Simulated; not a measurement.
**Single-point calculation of ZnNi**

ZnNi (Pm-3m, 4 atoms in the cell), computed with DFT, PBE, PAW with the program's default frozen-core files, scalar-relativistic, spin-polarised.

The structure derives from an entry of the Crystallography Open Database. It belongs to a series of runs on one base structure; here: parallel moments, PAW files. Figures and captions count atoms from 1; the log counts them from 0 in places.

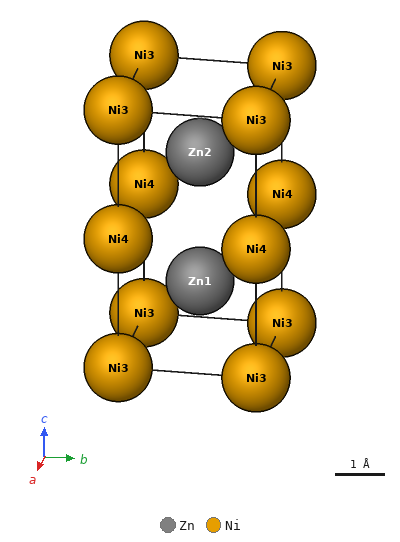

**Figure 1.** The structure as given in the input (spheres-only view of the cell of the calculation, seen at an oblique angle; atoms are numbered from 1 in the order of the input).

### Key numbers

| quantity | value |
| --- | --- |
| outcome | converged |
| space group (tolerance 0.01 Å) | Pm-3m (221) |
| electrons treated | 60 |
| free energy | −18318.4651 eV |
| Fermi energy | 14.666 eV |
| net moment of the cell | 0.00 μB |
| integrated absolute moment | 0.00 μB |
| pressure | −2.61 GPa |
| largest force (length of the vector) | under 0.001 eV/Å |
| hardware | 2 threads of Arm Neoverse V1, 24 GiB of memory available, shared host |
| wall time | 11 s (CPU time 22 s) |
| peak memory | 0.45 GiB |

Warnings of the run: some starting moments were not kept.

### Input
```yaml
crystal:
  lattice:
    - [2.9083, 0.0, 0.0]
    - [0.0, 2.9083, 0.0]
    - [0.0, 0.0, 5.8166]
  atoms:
    - { symbol: Zn, position: [0.5, 0.5, 0.25] }
    - { symbol: Zn, position: [0.5, 0.5, 0.75] }
    - { symbol: Ni, position: [0.0, 0.0, 0.0], spin: 1.5 }
    - { symbol: Ni, position: [0.0, 0.0, 0.5], spin: 1.5 }
magnetization:
  spin_polarized: true
kpoints:
  mp_grid: { grid: [10, 10, 5] }
scf:
  occupations: { method: fermi_dirac, width: 0.05 }
  lower_state_search: "off"
hamiltonian:
  xc: pbe
  pseudopotentials: { kind: paw }
output:
  forces: true
  stress: true
  eigenvalues: true
```

Launched with:
```bash
dft run input.yaml --threads 2 --pin off --max-ram 6144MiB --backend cpu --events-out ev --progress --plain --runs-dir out
```

### The program's output
```
Engine: dft, aarch64-unknown-linux-gnu
Pseudopotentials: kind: paw
Pseudopotential: Zn, paw, valence charge 12, recommended cutoff 420 eV (normal), Zn.paw
Pseudopotential: Ni, paw, valence charge 18, recommended cutoff 420 eV (normal), Ni.paw
Functional definition: PBE
  parameter kappa = 0.804
  parameter beta = 0.06672455060314922
  exchange = pbe_x(kappa = kappa, mu = beta*pi^2/3)
  correlation = pbe_c(beta = beta)
Crystal: 4 atoms, lattice volume = 49.198 Å³
Basis set: ecut = 420 eV, 943 PW (Γ), exchange–correlation on 40×40×80 points (8 copies of the dense FFT grid, shifted against one another)
Bands: 38, of which v1, the nominal top of the filled ones, is band 30 counted from 1 (29 counted from 0)
Symmetry: 32 space group operations
Space group: Pm-3m (ITA 221), of the structure as read, at distance tolerance 3.7e-5 Å
Magnetic group: BNS 221.92 (UNI 1594), of the structure as read, at distance tolerance 3.7e-5 Å
k-points: 63 of 500
Non-local potential: Zn, projectors of the file, l = 0: 2, l = 1: 2, l = 2: 3, l = 3: 1
Non-local potential: Ni, projectors of the file, l = 0: 3, l = 1: 2, l = 2: 3, l = 3: 1
PAW form: soft (Blöchl's): semilocal exchange-correlation on the pseudo side does not see the compensation charge
PAW one-centre angular grid: Zn, 590 points (default); XC on 64 Gauss nodes
PAW one-centre angular grid: Ni, 590 points (default); XC on 64 Gauss nodes
Initial density: superposition of atomic densities (chi_scale 0.1, normalization cell)
Starting moments: Σ|m| = 3 μB on 2 of 4 sites
Initial wavefunctions: pseudopotential atomic-orbital guess
Functional: x = pbe(κ = 0.804, μ = 0.2195149727645171), c = pbe(β = 0.06672455060314922)
SCF iter   1: F=—  HF=-18320.757503 eV  |F-HF|=—  |Δ(HF+E_count)|=         —  Δρ=2.11e-1 (↑5.39e-2 ↓2.11e-1)  dr2=2.03e1  dr2_m=5.27e0  M=0.482 μB ∫|m|=0.593 μB  β_m=0.30  ethr=3.10e-3  ⟨swp⟩=6.6  Hψ=17821  notcnv=0
preconditioner: auto → Kerker (q_TF=auto, 2.820 Å⁻¹)  [metal: Δε(μ)=0.058 eV  Ē_g=10.569 eV  σ=0.050 eV  W_gap=0.27  n_scr=16 (ndim 8)  ℏωp=35.1 eV  f_vac=0.000  D(μ)=0.91/eV (n_scr^D=2)]
spin=Collinear: Kerker preconditioning applied to the charge; magnetization (m = ρ↑ − ρ↓) channel mixes plain (no charge-response kernel on spin).
SCF iter   2: F=—  HF=-18318.886471 eV  |F-HF|=—  |Δ(HF+E_count)|=    1.87e0  Δρ=8.44e-2 (↑8.44e-2 ↓4.60e-2)  dr2=9.12e-1  dr2_m=1.70e0  M=0.678 μB ∫|m|=0.968 μB  β_m=0.30  ethr=3.10e-3  ⟨swp⟩=3.0  Hψ=10745  notcnv=0  defer=270
SCF iter   3: F=—  HF=-18318.637814 eV  |F-HF|=—  |Δ(HF+E_count)|=   2.49e-1  Δρ=6.68e-2 (↑4.11e-2 ↓6.68e-2)  dr2=1.22e0  dr2_m=1.21e0  M=0.547 μB ∫|m|=0.770 μB  β_m=0.30  ethr=1.52e-3  ⟨swp⟩=2.8  Hψ=8502  notcnv=0  defer=259
SCF iter   4: F=—  HF=-18318.309763 eV  |F-HF|=—  |Δ(HF+E_count)|=   3.28e-1  Δρ=4.45e-2 (↑4.45e-2 ↓3.22e-2)  dr2=9.12e-2  dr2_m=6.40e-1  M=0.524 μB ∫|m|=0.756 μB  β_m=0.30  ethr=1.52e-3  ⟨swp⟩=2.2  Hψ=7302  notcnv=0  defer=258
SCF iter   5: F=—  HF=-18318.386499 eV  |F-HF|=—  |Δ(HF+E_count)|=   7.67e-2  Δρ=4.08e-2 (↑4.08e-2 ↓1.83e-2)  dr2=2.35e-1  dr2_m=3.76e-1  M=0.488 μB ∫|m|=0.710 μB  β_m=0.30  ethr=1.52e-4  ⟨swp⟩=2.8  Hψ=9396  notcnv=0  defer=259
SCF iter   6: F=—  HF=-18318.412050 eV  |F-HF|=—  |Δ(HF+E_count)|=   2.56e-2  Δρ=3.00e-2 (↑3.00e-2 ↓1.85e-2)  dr2=7.18e-2  dr2_m=2.57e-1  M=0.437 μB ∫|m|=0.633 μB  β_m=0.30  ethr=1.52e-4  ⟨swp⟩=2.0  Hψ=5419  notcnv=0  defer=259
Mixer restart at iter 6: flushing history
spin-set hold released at iteration 6 (site moments contracting): the magnetisation degrees of freedom join the quasi-Newton model from the next iteration; the mixer history was flushed
SCF iter   7: F=—  HF=-18318.425746 eV  |F-HF|=—  |Δ(HF+E_count)|=   1.37e-2  Δρ=2.19e-2 (↑2.19e-2 ↓1.87e-2)  dr2=1.44e-2  dr2_m=1.83e-1  M=0.386 μB ∫|m|=0.563 μB  β_m=0.61  ethr=1.20e-4  ⟨swp⟩=1.8  Hψ=4990  notcnv=0  defer=259
SCF iter   8: F=—  HF=-18318.502922 eV  |F-HF|=—  |Δ(HF+E_count)|=   7.72e-2  Δρ=2.33e-2 (↑2.33e-2 ↓9.73e-3)  dr2=3.34e-1  dr2_m=2.20e-2  M=0.221 μB ∫|m|=0.330 μB  β_m=0.50  ethr=2.39e-5  ⟨swp⟩=2.8  Hψ=9995  notcnv=0  defer=257
SCF iter   9: F=—  HF=-18318.462540 eV  |F-HF|=—  |Δ(HF+E_count)|=   4.04e-2  Δρ=9.36e-3 (↑2.68e-3 ↓9.36e-3)  dr2=4.30e-2  dr2_m=6.52e-3  M=0.114 μB ∫|m|=0.188 μB  β_m=0.75  ethr=2.39e-5  ⟨swp⟩=2.8  Hψ=10470  notcnv=0  defer=255
SCF iter  10: F=—  HF=-18318.466437 eV  |F-HF|=—  |Δ(HF+E_count)|=   3.90e-3  Δρ=5.27e-3 (↑2.22e-3 ↓5.27e-3)  dr2=1.84e-2  dr2_m=1.42e-3  M=0.058 μB ∫|m|=0.093 μB  β_m=0.85  ethr=2.39e-5  ⟨swp⟩=1.5  Hψ=5830  notcnv=0  defer=255
SCF iter  11: F=—  HF=-18318.465416 eV  |F-HF|=—  |Δ(HF+E_count)|=   1.02e-3  Δρ=1.37e-3 (↑1.37e-3 ↓8.47e-4)  dr2=7.32e-4  dr2_m=2.53e-4  M=0.028 μB ∫|m|=0.042 μB  β_m=0.71  ethr=2.39e-5  ⟨swp⟩=2.0  Hψ=7979  notcnv=0  defer=255
SCF iter  12: F=—  HF=-18318.465121 eV  |F-HF|=—  |Δ(HF+E_count)|=   2.95e-4  Δρ=1.15e-3 (↑1.15e-3 ↓3.95e-4)  dr2=6.59e-4  dr2_m=8.13e-5  M=0.017 μB ∫|m|=0.026 μB  β_m=0.85  ethr=1.22e-6  ⟨swp⟩=2.0  Hψ=7197  notcnv=0  defer=255
SCF iter  13: F=—  HF=-18318.465142 eV  |F-HF|=—  |Δ(HF+E_count)|=   2.12e-5  Δρ=7.35e-5 (↑6.18e-5 ↓7.35e-5)  dr2=1.68e-6  dr2_m=1.16e-6  M=0.003 μB ∫|m|=0.004 μB  β_m=0.91  ethr=1.10e-6  ⟨swp⟩=1.6  Hψ=5595  notcnv=0  defer=255
SCF iter  14: F=—  HF=-18318.465149 eV  |F-HF|=—  |Δ(HF+E_count)|=   6.53e-6  Δρ=4.85e-5 (↑4.85e-5 ↓4.15e-5)  dr2=5.25e-7  dr2_m=6.73e-7  M=0.001 μB ∫|m|=0.002 μB  β_m=0.96  ethr=2.80e-9  ⟨swp⟩=2.0  Hψ=8374  notcnv=0  defer=255
SCF iter  15: F=—  HF=-18318.465149 eV  |F-HF|=—  |Δ(HF+E_count)|=   4.89e-7  Δρ=2.14e-5 (↑2.14e-5 ↓1.20e-5)  dr2=3.92e-7  dr2_m=1.13e-8  M=0.000 μB ∫|m|=0.000 μB  β_m=0.98  ethr=8.74e-10  ⟨swp⟩=2.0  Hψ=7412  notcnv=0  defer=255
iter 16 did not close the SCF: its close was put off for a magnetic moment that had not settled (scf_convergence_deferred on its scf_iter line)
SCF iter  16: F=-18318.465149 eV  HF=-18318.465149 eV  |F-HF|=1.15e-8  |Δ(HF+E_count)|=   1.58e-8  Δρ=5.43e-6 (↑5.43e-6 ↓1.28e-6)  dr2=1.38e-8  dr2_m=3.35e-9  M=0.000 μB ∫|m|=0.000 μB  β_m=0.99  ethr=1.67e-10  ⟨swp⟩=8.7  Hψ=23064  notcnv=0
SCF iter  17: F=-18318.465149 eV  HF=-18318.465149 eV  |F-HF|=3.64e-11  |Δ(HF+E_count)|=  6.66e-10  Δρ=4.61e-7 (↑3.24e-7 ↓4.61e-7)  dr2=1.76e-10  dr2_m=3.58e-11  M=-0.000 μB ∫|m|=0.000 μB  ethr=2.31e-11  ⟨swp⟩=2.0  Hψ=13001  notcnv=0
WARN: the starting moments were not kept: the SCF closed with an absolute magnetisation of 1.9e-5 μB, where they sum to 3 μB in size (2 sites). That is at most 0.1 of that sum. Measured as dr2_m measures the in/out step, that magnetisation stands 3.5e-10 eV from none, at or under the dr2_threshold of 1.0e-7 eV: it is no larger than a step whose dr2_m would equal this threshold. The system may hold no moment; this SCF shows only that its start led to no more than that. To try another start: raise the starting moments (crystal.atoms[].spin, magnetization.per_species, magnetization.initial_magnetization, or on a non-collinear deck that types none of these the spinor_matrix: blocks that start its atoms; where the total moment is fixed, keep their sum and leave initial_magnetization as it is; typed ones take the place of any that the run laid by itself, positive ones on a crystal's lanthanoids without a Hubbard term where scf.initial_density.shell_occupations: [] is typed) or, if the notice of its spin-set hold's release reads "site moments contracting" or "site moments show no strong build", lengthen the hold (scf.mixing.spin_hold: { on: { confirm: 4 } }). Each may lead to a state that holds a moment. A second SCF, from the converged charge density, with the starting moments and any scf.initial_density.shell_occupations laid on it anew, would have followed, and was not run: the deck does not ask for one (magnetization.retry_lost_moments is false, the default). To let it run, set magnetization.retry_lost_moments: true and run the deck again, where that key's refused combinations let it; where memory then withholds it, that run's warning says so.
SCF 1 converged in 17 iterations: F = -18318.465149 eV  dr2 = 1.76e-10
  greatest PAW one-centre occupation: 1.001 electrons in one spin orbital (limit 2), on the Ni atom at site 3 (counted from 0), in its partial waves of l = 1
```

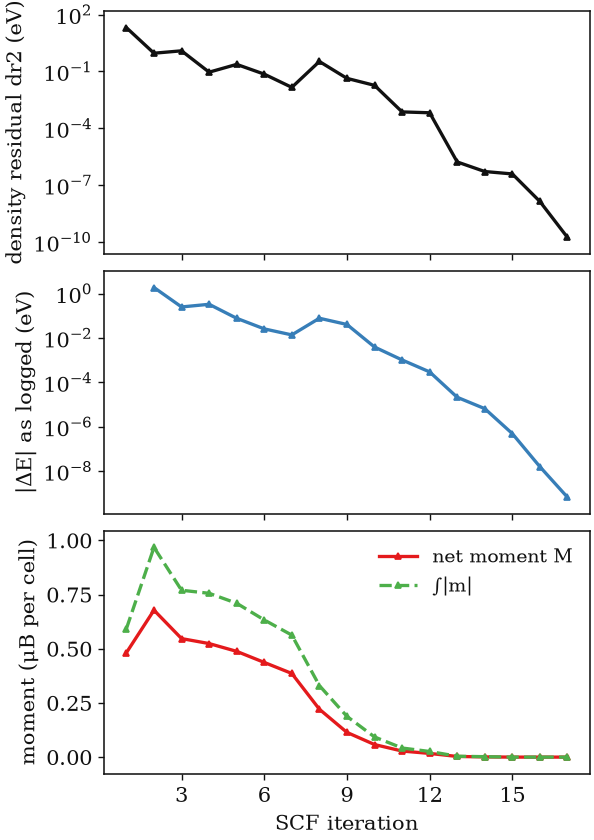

**Figure 2.** Convergence of the self-consistent field: density residual dr2, size of the energy change and magnetic moment against the SCF iteration. The residual falls unevenly and jumps up by a factor of two or more 2 times on the way down. The net moment goes from 0.5 to 0.0 μB per cell, and ∫|m| falls to zero.

```
SCF converged after 17 iterations
Magnetization: -0.0000 μB (30.0000 up, 30.0000 down)
Absolute magnetization: 0.0000 μB (∫|ρ↑−ρ↓|, with the PAW one-centre terms)
Spin contamination: 0.0000 ħ² per cell (⟨S²⟩ above its minimum at these occupations)
Per-site moments (μB) at R_I (Å): [(4.0280512922310097e-7, 1.0389479437533418), (4.0280512922310097e-7, 1.0389479437533418), (-7.618628419083886e-6, 1.0389479437533418), (-7.618628419083886e-6, 1.0389479437533418)]
Free energy (F): -18318.465149 eV
Harris-Foulkes:  -18318.465149 eV  (|F-HF|=3.64e-11)
Internal energy: -18318.448780 eV  (E = F + TS)
E sigma→0 (E₀):  -18318.456965 eV
Entropy (-TS):   -0.016369 eV (-4.092 meV/atom)
Fermi energy:    14.666111 eV
--- Per-component energies (eV) ---
  E_band       = -486.141743
  E_kinetic    = 831.543112
  E_local      = -10352.904487  (includes V_loc(G=0)·N_el)
  E_nonlocal   = 2501.791902
  E_hartree    = 4354.384076
  E_xc         = -445.330996
  E_vxc        = -324.380399  (∫ρ·V_xc dr)
  E_paw        = -6918.139585  (= ΣΔE_a)
  E_vpaw       = -1850.960599  (= ΣTr[D̂ρ^β])
  E_aug_tail   = 0.000164  (compensation charges beyond the density's cutoff)
  E_ewald      = -8289.792966
  E_smearing   = -0.016369  (= −TS)
  E_closure    = -0.000000  (closes the sum)
  Σ components = -18318.465149   (vs F -18318.465149, Δ=0.00e0)
--- Forces (eV/Å), atoms counted from 1 ---
  atom   1  Zn     0.00000000     0.00000000     0.00000000
  atom   2  Zn     0.00000000     0.00000000     0.00000000
  atom   3  Ni    -0.00000000     0.00000000     0.00000000
  atom   4  Ni    -0.00000000     0.00000000     0.00000000
  max |Σ_I F_I| component: 1.73e-30 eV/Å
--- Stress (GPa, compression-positive) ---
       -2.606913       0.000000       0.000000
        0.000000      -2.606913       0.000000
        0.000000       0.000000      -2.606914
  P = ⅓ Tr σ = -2.6069 GPa (-26.069 kbar)
--- Band table (eV; the first three rows and the last of 126) ---
  k-point 0 ↑: bands = ["-88.1706", "-88.1694", "-48.5962", "-48.5762", "-48.5762", "-48.5762", "-48.5747", "-48.5747", "4.7437", "7.1931", "7.2156", "7.2156", "7.4497", "7.7890", "7.7890", "7.9686", "7.9686", "7.9686", "8.0507", "9.2212", "10.0334", "12.4911", "12.5956", "12.5956", "13.0595", "13.0595", "13.7290", "13.8046", "13.8046", "13.8046", "14.5536", "21.7813", "21.7813", "21.7813", "27.1206", "27.1206", "27.5273", "27.5273"]
  k-point 1 ↑: bands = ["-88.1705", "-88.1695", "-48.5943", "-48.5781", "-48.5760", "-48.5760", "-48.5748", "-48.5748", "4.9300", "7.0053", "7.2372", "7.2574", "7.4265", "7.8059", "7.8059", "7.9511", "7.9511", "7.9763", "8.0427", "8.2310", "11.2209", "12.5017", "12.5862", "12.6045", "13.1203", "13.1203", "13.7203", "13.7203", "13.7364", "13.7975", "14.7888", "20.3275", "22.0863", "22.0863", "25.9282", "25.9282", "27.1977", "27.8807"]
  k-point 2 ↑: bands = ["-88.1702", "-88.1698", "-48.5893", "-48.5831", "-48.5757", "-48.5757", "-48.5752", "-48.5752", "5.4735", "6.2929", "7.2945", "7.3668", "7.3794", "7.6081", "7.8503", "7.8503", "7.9058", "7.9058", "7.9966", "8.0220", "12.2569", "12.5289", "12.5612", "12.5740", "13.2879", "13.2879", "13.5154", "13.5154", "13.7554", "13.7788", "15.8503", "17.9053", "22.9506", "22.9506", "24.2665", "24.2665", "27.4356", "27.8397"]
  k-point 62 ↓: bands = ["-88.1678", "-88.1674", "-48.5937", "-48.5937", "-48.5931", "-48.5931", "-48.5859", "-48.5799", "7.1455", "7.2446", "7.4637", "7.4637", "7.5692", "7.5692", "7.6615", "7.9533", "8.2765", "8.2805", "11.1489", "11.3270", "11.8661", "11.8661", "12.2240", "12.2240", "13.2209", "13.6281", "14.1185", "14.1268", "15.5168", "15.5168", "16.8702", "16.8702", "18.1418", "18.3716", "18.5755", "18.9402", "23.3500", "24.4886"]
```
